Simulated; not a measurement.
# SnO2: a relaxation, part 2 of 3

Aim: relax the cell and atoms of SnO2.

DFT r2SCAN, scalar-relativistic, plane waves, PAW.

### 3 A loose first relaxation

Input file input.yaml:

```yaml
crystal:
  lattice:
    - [5.175256, 0.0, 0.0]
    - [0.0, 5.175256, 0.0]
    - [0.0, 0.0, 5.175256]
  atoms:
    - { symbol: Sn, position: [0.0, 0.5, 0.5] }
    - { symbol: Sn, position: [0.5, 0.5, 0.0] }
    - { symbol: Sn, position: [0.5, 0.0, 0.5] }
    - { symbol: Sn, position: [0.0, 0.0, 0.0] }
    - { symbol: O, position: [0.338902, 0.161098, 0.838902] }
    - { symbol: O, position: [0.161098, 0.838902, 0.338902] }
    - { symbol: O, position: [0.838902, 0.338902, 0.161098] }
    - { symbol: O, position: [0.661098, 0.661098, 0.661098] }
    - { symbol: O, position: [0.338902, 0.338902, 0.338902] }
    - { symbol: O, position: [0.161098, 0.661098, 0.838902] }
    - { symbol: O, position: [0.838902, 0.161098, 0.661098] }
    - { symbol: O, position: [0.661098, 0.838902, 0.161098] }
basis:
  ecutwfc: 500
kpoints:
  mp_grid: { grid: [4, 4, 4] }
hamiltonian:
  xc: r2scan
scf:
  occupations: { method: gaussian, width: 0.1 }
output:
  forces: true
  stress: true
  eigenvalues: true
relax:
  adjacent_minimum: "off"
  f_tol: 0.05
  max_steps: 80
  cell: { stress_tol: 0.5 }
```

Launch:

```
$ dft run input.yaml --threads 2 --pin off --max-ram 5120MiB --backend cpu --events-out ev --progress --plain --runs-dir out
```

Log:

```text
Warning: RAYON_NUM_THREADS=2 ignored (pool sized by the plan → 2); use --threads N
Engine: dft, x86_64-unknown-linux-gnu
Pseudopotentials: kind: paw
Pseudopotential: Sn, paw, valence charge 14, recommended cutoff 500 eV (meta_gga), Sn.paw
Pseudopotential: O, paw, valence charge 6, recommended cutoff 500 eV (meta_gga), O.paw
Functional definition: r2SCAN
  parameter k0 = 0.174
  parameter k1 = 0.065
  parameter a1 = 4.9479
  exchange = r2scan_x(k0 = k0, k1 = k1, a1 = a1)
  correlation = r2scan_c
Crystal: 12 atoms, lattice volume = 138.610 Å³
Basis set: ecut = 500 eV, 3575 PW (Γ), exchange–correlation on 160×160×160 points (64 copies of the dense FFT grid, shifted against one another)
Bands: 64, of which v1, the nominal top of the filled ones, is band 52 counted from 1 (51 counted from 0)
Symmetry: 24 space group operations
Space group: Pa-3 (ITA 205), of the structure as read, at distance tolerance 5.2e-5 Å
k-points: 11 of 64
Non-local potential: Sn, projectors of the file, l = 0: 2, l = 1: 2, l = 2: 2, l = 3: 2
Non-local potential: O, projectors of the file, l = 0: 2, l = 1: 2, l = 2: 1
PAW form: soft (Blöchl's): semilocal exchange-correlation on the pseudo side does not see the compensation charge
PAW frozen core: Sn, regenerated for the run's functional (the file was generated under x = pbe(κ = 0.804, μ = 0.2195149727645171), c = pbe(β = 0.06672455060314922))
PAW frozen core: O, regenerated for the run's functional (the file was generated under x = pbe(κ = 0.804, μ = 0.2195149727645171), c = pbe(β = 0.06672455060314922))
PAW one-centre angular grid: Sn, 590 points (default); XC on 249 of its mesh's 2787 points in the sphere
PAW one-centre angular grid: O, 302 points (default); XC on 160 Gauss nodes
Initial density: superposition of atomic densities (neutral atoms: chi_scale 0, normalization atom), corrected by the library's trained network
Initial wavefunctions: pseudopotential atomic-orbital guess
Functional: x = r2scan, c = r2scan; τ floored in thin density (d = 2e-4 eV/Å³)
SCF iter   1: F=—  HF=-28703.306192 eV  |F-HF|=—  |Δ(HF+E_count)|=         —  Δρ=1.09e-2  dr2=1.33e-1  dr2_τ=4.70e-1  ethr=1.77e-3  ⟨swp⟩=5.8  Hψ=2866  notcnv=0  defer=15
preconditioner: auto → Resta (q_TF=auto, 2.601 Å⁻¹)  ε∞=3.5  [insulator: Δε(μ)=1.196 eV  Ē_g=20.143 eV  σ=0.100 eV  W_gap=1.00  n_scr=32 (ndim 8)  ℏωp=32.2 eV  f_vac=0.000  D(μ)=0.00/eV (n_scr^D=0)  ε∞_Penn≈3.5]
SCF iter   2: F=—  HF=-28703.496940 eV  |F-HF|=—  |Δ(HF+E_count)|=   1.91e-1  Δρ=6.43e-3  dr2=3.30e-2  dr2_τ=2.32e-3  ethr=1.28e-4  ⟨swp⟩=2.0  Hψ=1215  notcnv=0  defer=80
SCF iter   3: F=—  HF=-28703.493720 eV  |F-HF|=—  |Δ(HF+E_count)|=   3.22e-3  Δρ=1.04e-3  dr2=1.44e-3  dr2_τ=2.28e-4  ethr=3.18e-5  ⟨swp⟩=1.0  Hψ=624  notcnv=0  defer=80
SCF iter   4: F=—  HF=-28703.493827 eV  |F-HF|=—  |Δ(HF+E_count)|=   1.08e-4  Δρ=3.33e-4  dr2=1.04e-4  dr2_τ=1.19e-5  ethr=1.38e-6  ⟨swp⟩=2.2  Hψ=962  notcnv=0  defer=80
SCF iter   5: F=—  HF=-28703.493844 eV  |F-HF|=—  |Δ(HF+E_count)|=   1.64e-5  Δρ=1.24e-4  dr2=2.47e-5  dr2_τ=1.46e-6  ethr=9.99e-8  ⟨swp⟩=2.0  Hψ=972  notcnv=0  defer=80
SCF iter   6: F=—  HF=-28703.493828 eV  |F-HF|=—  |Δ(HF+E_count)|=   1.56e-5  Δρ=5.33e-5  dr2=4.20e-6  dr2_τ=1.26e-7  ethr=2.37e-8  ⟨swp⟩=2.5  Hψ=1142  notcnv=0  defer=80
SCF iter   7: F=-28703.493827 eV  HF=-28703.493827 eV  |F-HF|=4.90e-8  |Δ(HF+E_count)|=   1.11e-6  Δρ=7.68e-6  dr2=7.05e-8  dr2_τ=3.37e-9  ethr=9.62e-11  ⟨swp⟩=10.7  Hψ=3866  notcnv=0
SCF 1 converged in 7 iterations: F = -28703.493827 eV  dr2 = 7.05e-8
relax step   1: F+E_penalty+E_count = -28703.49382712 eV  Δ(F+E_penalty+E_count) = +0.000e0 eV  max|allowed force component| = 9.498e-3 eV/Å  Δτ_max = 0.0000 Å  P = -9.064 GPa  Ω = 138.610 Å³  (7 SCF iters, dr2 threshold 1.00e-7 eV, accepted)
Crystal: 12 atoms, lattice volume = 132.164 Å³
Basis set: ecut = 500 eV, 3407 PW (Γ), exchange–correlation on 160×160×160 points (64 copies of the dense FFT grid, shifted against one another)
Initial density: handed on by an earlier stage of this run
Initial wavefunctions: those handed on with the density
iter 1 solved again at ethr=6.48e-5 eV; its pass at ethr=3.10e-3 eV (dr2=6.74e-2 eV) is discarded
SCF iter   1: F=—  HF=-28703.557802 eV  |F-HF|=—  |Δ(HF+E_count)|=         —  Δρ=7.73e-3  dr2=6.40e-2  dr2_τ=1.57e-1  ethr=6.48e-5  ⟨swp⟩=1.9  Hψ=3172  notcnv=0
preconditioner: auto → Resta (q_TF=auto, 2.621 Å⁻¹)  ε∞=3.5  [insulator: Δε(μ)=1.651 eV  Ē_g=20.629 eV  σ=0.100 eV  W_gap=1.00  n_scr=32 (ndim 8)  ℏωp=32.9 eV  f_vac=0.000  D(μ)=0.00/eV (n_scr^D=0)  ε∞_Penn≈3.5]
SCF iter   2: F=—  HF=-28703.670202 eV  |F-HF|=—  |Δ(HF+E_count)|=   1.12e-1  Δρ=3.36e-3  dr2=1.27e-2  dr2_τ=7.15e-4  ethr=6.16e-5  ⟨swp⟩=2.0  Hψ=1188  notcnv=0
SCF iter   3: F=—  HF=-28703.669510 eV  |F-HF|=—  |Δ(HF+E_count)|=   6.93e-4  Δρ=1.07e-3  dr2=8.21e-4  dr2_τ=9.67e-5  ethr=1.22e-5  ⟨swp⟩=3.0  Hψ=1277  notcnv=0
SCF iter   4: F=—  HF=-28703.669576 eV  |F-HF|=—  |Δ(HF+E_count)|=   6.64e-5  Δρ=5.29e-4  dr2=3.59e-4  dr2_τ=2.91e-5  ethr=7.89e-7  ⟨swp⟩=2.0  Hψ=1039  notcnv=0
SCF iter   5: F=—  HF=-28703.669494 eV  |F-HF|=—  |Δ(HF+E_count)|=   8.21e-5  Δρ=6.22e-5  dr2=4.63e-6  dr2_τ=5.60e-7  ethr=3.45e-7  ⟨swp⟩=2.0  Hψ=973  notcnv=0
SCF iter   6: F=-28703.669495 eV  HF=-28703.669496 eV  |F-HF|=1.67e-7  |Δ(HF+E_count)|=   1.51e-6  Δρ=2.68e-5  dr2=6.12e-7  dr2_τ=4.81e-8  ethr=1.15e-9  ⟨swp⟩=8.8  Hψ=3258  notcnv=0
SCF 2 converged in 6 iterations: F = -28703.669495 eV  dr2 = 6.12e-7
relax step   2: F+E_penalty+E_count = -28703.66949543 eV  Δ(F+E_penalty+E_count) = -1.757e-1 eV  max|allowed force component| = 3.082e-3 eV/Å  Δτ_max = 0.0072 Å  P = +0.944 GPa  Ω = 132.164 Å³  energy of the carried Pulay correction = +3.264e-3 eV  (6 SCF iters, dr2 threshold 1.20e-6 eV, accepted)
Crystal: 12 atoms, lattice volume = 132.741 Å³
iter 1 solved again at ethr=5.62e-7 eV; its pass at ethr=3.10e-3 eV (dr2=5.84e-4 eV) is discarded
SCF iter   1: F=—  HF=-28703.669720 eV  |F-HF|=—  |Δ(HF+E_count)|=         —  Δρ=7.66e-4  dr2=6.42e-4  dr2_τ=1.28e-3  ethr=5.62e-7  ⟨swp⟩=2.0  Hψ=2773  notcnv=0
preconditioner: auto → Resta (q_TF=auto, 2.620 Å⁻¹)  ε∞=3.6  [insulator: Δε(μ)=1.616 eV  Ē_g=20.537 eV  σ=0.100 eV  W_gap=1.00  n_scr=32 (ndim 8)  ℏωp=32.9 eV  f_vac=0.000  D(μ)=0.00/eV (n_scr^D=0)  ε∞_Penn≈3.6]
SCF iter   2: F=—  HF=-28703.670756 eV  |F-HF|=—  |Δ(HF+E_count)|=   1.04e-3  Δρ=3.10e-4  dr2=1.11e-4  dr2_τ=7.61e-6  ethr=5.62e-7  ⟨swp⟩=2.0  Hψ=1055  notcnv=0
SCF iter   3: F=—  HF=-28703.670749 eV  |F-HF|=—  |Δ(HF+E_count)|=   7.89e-6  Δρ=9.96e-5  dr2=7.33e-6  dr2_τ=7.66e-7  ethr=1.06e-7  ⟨swp⟩=3.0  Hψ=1276  notcnv=0
SCF iter   4: F=—  HF=-28703.670749 eV  |F-HF|=—  |Δ(HF+E_count)|=   6.12e-7  Δρ=4.55e-5  dr2=2.66e-6  dr2_τ=1.98e-7  ethr=1.15e-9  ⟨swp⟩=8.6  Hψ=3282  notcnv=0
SCF iter   5: F=-28703.670749 eV  HF=-28703.670749 eV  |F-HF|=1.82e-8  |Δ(HF+E_count)|=   6.26e-7  Δρ=6.88e-6  dr2=4.66e-8  dr2_τ=7.46e-9  ethr=1.15e-9  ⟨swp⟩=5.9  Hψ=2747  notcnv=0
SCF 3 converged in 5 iterations: F = -28703.670749 eV  dr2 = 4.66e-8
relax step   3: F+E_penalty+E_count = -28703.67074854 eV  Δ(F+E_penalty+E_count) = -1.253e-3 eV  max|allowed force component| = 1.605e-4 eV/Å  Δτ_max = 0.0002 Å  P = -0.080 GPa  Ω = 132.741 Å³  energy of the carried Pulay correction = +2.965e-3 eV  (5 SCF iters, dr2 threshold 1.20e-6 eV, accepted)
Initial wavefunctions: pseudopotential atomic-orbital guess (no wavefunctions were taken with the density)
iter 1 solved again at ethr=5.26e-8 eV; its pass at ethr=3.10e-3 eV (dr2=5.47e-5 eV) is discarded
SCF iter   1: F=—  HF=-28703.667559 eV  |F-HF|=—  |Δ(HF+E_count)|=         —  Δρ=1.33e-4  dr2=2.23e-6  dr2_τ=8.91e-6  ethr=5.26e-8  ⟨swp⟩=3.5  Hψ=4886  notcnv=0
preconditioner: auto → Resta (q_TF=auto, 2.620 Å⁻¹)  ε∞=3.6  [insulator: Δε(μ)=1.617 eV  Ē_g=20.543 eV  σ=0.100 eV  W_gap=1.00  n_scr=32 (ndim 8)  ℏωp=32.9 eV  f_vac=0.000  D(μ)=0.00/eV (n_scr^D=0)  ε∞_Penn≈3.6]
SCF iter   2: F=—  HF=-28703.667560 eV  |F-HF|=—  |Δ(HF+E_count)|=   8.19e-7  Δρ=6.87e-5  dr2=6.25e-7  dr2_τ=6.95e-7  ethr=2.15e-9  ⟨swp⟩=2.6  Hψ=1194  notcnv=0
SCF iter   3: F=—  HF=-28703.667561 eV  |F-HF|=—  |Δ(HF+E_count)|=   1.23e-6  Δρ=1.19e-5  dr2=7.54e-8  dr2_τ=2.51e-8  ethr=6.01e-10  ⟨swp⟩=2.0  Hψ=1056  notcnv=0
SCF iter   4: F=-28703.667561 eV  HF=-28703.667561 eV  |F-HF|=1.82e-10  |Δ(HF+E_count)|=   2.30e-9  Δρ=1.34e-6  dr2=1.69e-9  dr2_τ=1.51e-10  ethr=1.15e-11  ⟨swp⟩=5.4  Hψ=2885  notcnv=0
SCF 4 converged in 4 iterations: F = -28703.667561 eV  dr2 = 1.69e-9
relax step   4: F+E_penalty+E_count = -28703.66756150 eV  Δ(F+E_penalty+E_count) = +3.187e-3 eV  max|allowed force component| = 1.426e-4 eV/Å  Δτ_max = 0.0000 Å  P = -0.064 GPa  Ω = 132.741 Å³  stress off target by 6.35e-2 GPa  SCF on the basis re-selected at this cell (its energy is not comparable with the rows above)  (4 SCF iters)
basis re-selected at this cell: Δ(F+E_penalty+E_count) = +3.187e-3 eV, ΔP = +0.016 GPa vs the last step (what re-selecting the basis moved, of the pressure what is left beyond the Pulay correction that the steps carried, after the strain that the cell walked since its last selection, with what the two solves' SCF thresholds leave and, on support functions, any second-order correction that the steps lacked; it is no measure of the basis error at this ecutwfc). This SCF's stress stands 6.35e-2 GPa from its target on what of the cell is left free (relax.cell.stress_tol is 5.00e-1 GPa) and its largest allowed force component is 1.43e-4 eV/Å (relax.f_tol is 5.00e-2 eV/Å): within both
SCF converged after 4 iterations
Free energy (F): -28703.667561 eV
Harris-Foulkes:  -28703.667561 eV  (|F-HF|=1.82e-10)
Internal energy: -28703.667561 eV  (E = F + TS)
E sigma→0 (E₀):  -28703.667561 eV
Fermi energy:    11.145371 eV
--- Per-component energies (eV) ---
  E_band       = -166.344840
  E_kinetic    = 2172.930698
  E_local      = -4820.999401  (includes V_loc(G=0)·N_el)
  E_nonlocal   = 262.634379
  E_hartree    = 2609.840555
  E_xc         = -2073.083053
  E_vxc        = -1246.512664  (∫ρ·V_xc dr)
  E_paw        = -17970.536337  (= ΣΔE_a)
  E_vpaw       = -1832.024973  (= ΣTr[D̂ρ^β])
  E_aug_tail   = 0.008159  (compensation charges beyond the density's cutoff)
  E_vtau       = 77.937304  (kinetic-family band-sum trace: ∫τ·v_τ [+ j·A + Jᵃ·Aᵃ] dr)
  E_ewald      = -8887.148315
  E_core_change = 2.685752  (= ΣΔE_core)
  E_smearing   = -0.000000  (= −TS)
  E_closure    = 0.000000  (closes the sum)
  Σ components = -28703.667561   (vs F -28703.667561, Δ=0.00e0)
--- Forces (eV/Å), atoms counted from 1 ---
  atom   1  Sn    -0.00000000     0.00000000     0.00000000
  atom   2  Sn    -0.00000000     0.00000000     0.00000000
  atom   3  Sn    -0.00000000     0.00000000    -0.00000000
  atom   4  Sn    -0.00000000     0.00000000     0.00000000
  atom   5  O     -0.00014262     0.00014262    -0.00014262
  atom   6  O      0.00014262    -0.00014262    -0.00014262
  atom   7  O     -0.00014262    -0.00014262     0.00014262
  atom   8  O      0.00014262     0.00014262     0.00014262
  atom   9  O     -0.00014262    -0.00014262    -0.00014262
  atom  10  O      0.00014262     0.00014262    -0.00014262
  atom  11  O     -0.00014262     0.00014262     0.00014262
  atom  12  O      0.00014262    -0.00014262     0.00014262
  max |Σ_I F_I| component: 1.39e-17 eV/Å
--- Stress (GPa, compression-positive) ---
       -0.063524      -0.000000      -0.000000
       -0.000000      -0.063524      -0.000000
       -0.000000      -0.000000      -0.063524
  P = ⅓ Tr σ = -0.0635 GPa (-0.635 kbar)
--- Band table (eV; the first three rows and the last of 11) ---
  k-point 0: bands = ["-11.2027", "-11.2027", "-11.2027", "-10.2480", "-10.2480", "-10.2480", "-10.2362", "-10.1882", "-10.1882", "-10.1114", "-10.1114", "-10.1114", "-10.0408", "-10.0408", "-10.0408", "-9.9643", "-9.9643", "-9.9643", "-9.9584", "-9.9584", "-9.4007", "-7.8452", "-7.8452", "-7.8452", "-6.8176", "-5.7608", "-5.7608", "-5.7608", "3.2825", "3.2825", "3.2825", "5.0559", "5.0559", "5.0559", "5.4648", "5.4648", "7.7180", "7.7180", "7.7180", "8.2416", "8.2416", "8.2416", "8.5213", "9.3179", "9.3179", "9.3179", "9.6909", "9.6909", "10.0616", "10.2700", "10.2700", "10.2700", "11.9482", "17.3057", "17.3057", "17.3057", "18.8837", "18.8837", "18.8837", "20.0106", "20.0106", "20.0106", "20.3505", "23.0279"]
  k-point 1: bands = ["-11.1227", "-11.1151", "-11.0971", "-10.4022", "-10.3645", "-10.3561", "-10.2337", "-10.1972", "-10.1764", "-10.1399", "-10.1090", "-10.1049", "-10.0620", "-10.0596", "-10.0420", "-9.9916", "-9.9788", "-9.9765", "-9.9678", "-9.9653", "-9.2568", "-8.1628", "-7.5343", "-7.4609", "-6.7539", "-6.0119", "-5.9077", "-5.8354", "2.9517", "3.0491", "3.8162", "5.1364", "5.2561", "5.3769", "5.5980", "6.1663", "7.2636", "7.3110", "7.3264", "8.1184", "8.2886", "8.4552", "8.6315", "8.7884", "9.2489", "9.4647", "9.5299", "9.6203", "9.8391", "10.1688", "10.2173", "10.3089", "13.2421", "16.5465", "16.5629", "16.9592", "19.0754", "19.2493", "19.6974", "19.9778", "20.2319", "20.3141", "20.6434", "22.1878"]
  k-point 2: bands = ["-10.9934", "-10.9934", "-10.7998", "-10.7998", "-10.5374", "-10.5374", "-10.2067", "-10.2067", "-10.1293", "-10.1293", "-10.1178", "-10.1178", "-10.0531", "-10.0531", "-10.0254", "-10.0254", "-9.9949", "-9.9949", "-9.9722", "-9.9722", "-8.7892", "-8.7892", "-6.9589", "-6.9589", "-6.6850", "-6.6850", "-5.9894", "-5.9894", "2.7817", "2.7817", "5.0937", "5.0937", "5.2739", "5.2739", "6.2798", "6.2798", "6.8405", "6.8405", "7.3024", "7.3024", "8.6264", "8.6264", "8.8435", "8.8435", "8.9307", "8.9307", "9.6568", "9.6568", "9.8674", "9.8674", "10.3313", "10.3313", "15.0612", "15.0612", "16.3365", "16.3365", "19.1934", "19.1934", "20.0659", "20.0659", "20.9949", "20.9949", "21.3212", "21.3212"]
  k-point 10: bands = ["-11.0541", "-11.0541", "-11.0541", "-11.0541", "-10.2120", "-10.2120", "-10.2120", "-10.2120", "-10.1317", "-10.1317", "-10.1317", "-10.1317", "-9.9937", "-9.9937", "-9.9937", "-9.9937", "-9.9885", "-9.9885", "-9.9885", "-9.9885", "-7.8392", "-7.8392", "-7.8392", "-7.8392", "-6.5821", "-6.5821", "-6.5821", "-6.5821", "4.3316", "4.3316", "4.3316", "4.3316", "6.2498", "6.2498", "6.2498", "6.2498", "6.6531", "6.6531", "6.6531", "6.6531", "8.6391", "8.6391", "8.6391", "8.6391", "9.1942", "9.1942", "9.1942", "9.1942", "9.6944", "9.6944", "9.6944", "9.6944", "16.5031", "16.5031", "16.5031", "16.5031", "18.7437", "18.7437", "18.7437", "18.7437", "22.7092", "22.7092", "22.7092", "22.7092"]
--- Relaxed structure (3 steps of the walk, 3 accepted, 1 SCFs on fresh bases) ---
  F+E_penalty+E_count = -28703.66756150 eV   max|allowed force component| = 1.426e-4 eV/Å   (the final SCF, on the basis selected at the relaxed cell)
  cell:  # Å, volume = 132.7406 Å³
    - [5.101148029287373, 4.3654412072777335e-33, 1.1234591342258874e-34]
    - [4.397540039684188e-33, 5.101148029287373, 0.0]
    - [-3.3703774026776627e-34, 0.0, 5.101148029287373]
  atoms:
    - { symbol: Sn, position: [1.3966486842847085e-20, 0.5, 0.5] }
    - { symbol: Sn, position: [0.5, 0.5, -4.364527138390054e-22] }
    - { symbol: Sn, position: [0.5, -2.749652097185573e-20, 0.5] }
    - { symbol: Sn, position: [1.396648684284769e-20, -2.7496520971855746e-20, -4.364527138389806e-22] }
    - { symbol: O, position: [0.3397299931439933, 0.16027000685600667, 0.8397299931439934] }
    - { symbol: O, position: [0.16027000685600667, 0.8397299931439934, 0.3397299931439933] }
    - { symbol: O, position: [0.8397299931439934, 0.3397299931439933, 0.16027000685600667] }
    - { symbol: O, position: [0.6602700068560067, 0.6602700068560067, 0.6602700068560067] }
    - { symbol: O, position: [0.3397299931439933, 0.3397299931439933, 0.3397299931439933] }
    - { symbol: O, position: [0.16027000685600667, 0.6602700068560067, 0.8397299931439934] }
    - { symbol: O, position: [0.8397299931439934, 0.16027000685600667, 0.6602700068560067] }
    - { symbol: O, position: [0.6602700068560067, 0.8397299931439934, 0.16027000685600667] }
```

Run time: 22 s. Hardware: 2 threads of AMD EPYC 7R32 (Zen 2), shared host; peak memory 0.78 GiB.

Relaxation path:

| step | E - E(step 1) (eV/cell) | largest force component (eV/Å) | pressure (GPa) | volume (Å³) |
| --- | --- | --- | --- | --- |
| 1 | 0.0000 | 0.0095 | -9.06 | 138.61 |
| 2 | -0.1757 | 0.0031 | 0.94 | 132.16 |
| 3 | -0.1769 | 0.0002 | -0.08 | 132.74 |
| 4 | -0.1737 | 0.0001 | -0.06 | 132.74 |

Step 1 is the start. Step 4 repeats the geometry before it on a plane-wave basis chosen anew for that cell, so its energy need not be comparable with the rows above.

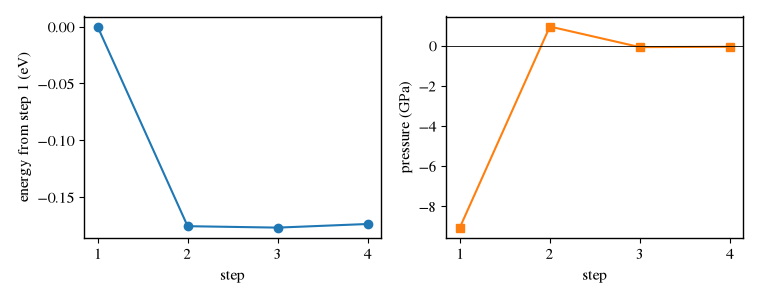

Energy and pressure along the relaxation.

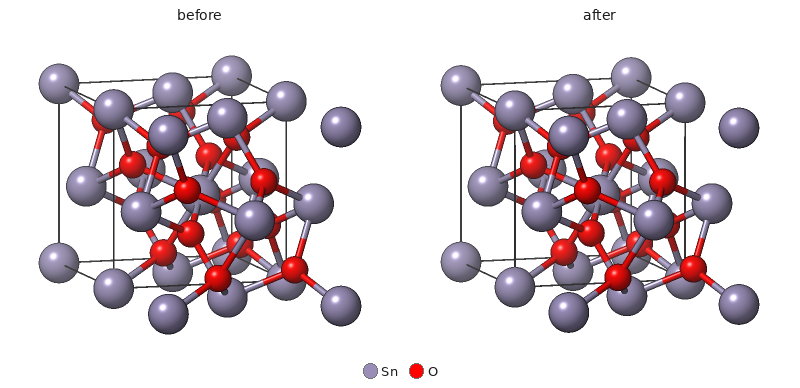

The structure before (left) and after (right) the relaxation, drawn at the same scale. The change is too small to see at this scale.

|  | before | after | change |
| --- | --- | --- | --- |
| a (Å) | 5.175 | 5.101 | -1.4 % |
| b (Å) | 5.175 | 5.101 | -1.4 % |
| c (Å) | 5.175 | 5.101 | -1.4 % |
| volume (Å³/atom) | 11.55 | 11.06 | -4.2 % |
| shortest distance (Å) | 2.113 | 2.083 | -1.4 % |
| space group (0.01 Å) | Pa-3 | Pa-3 | same |

Forces and stress were held to the start's 24 operations: a distortion of lower symmetry was not tested.

[end of part 2 of 3]
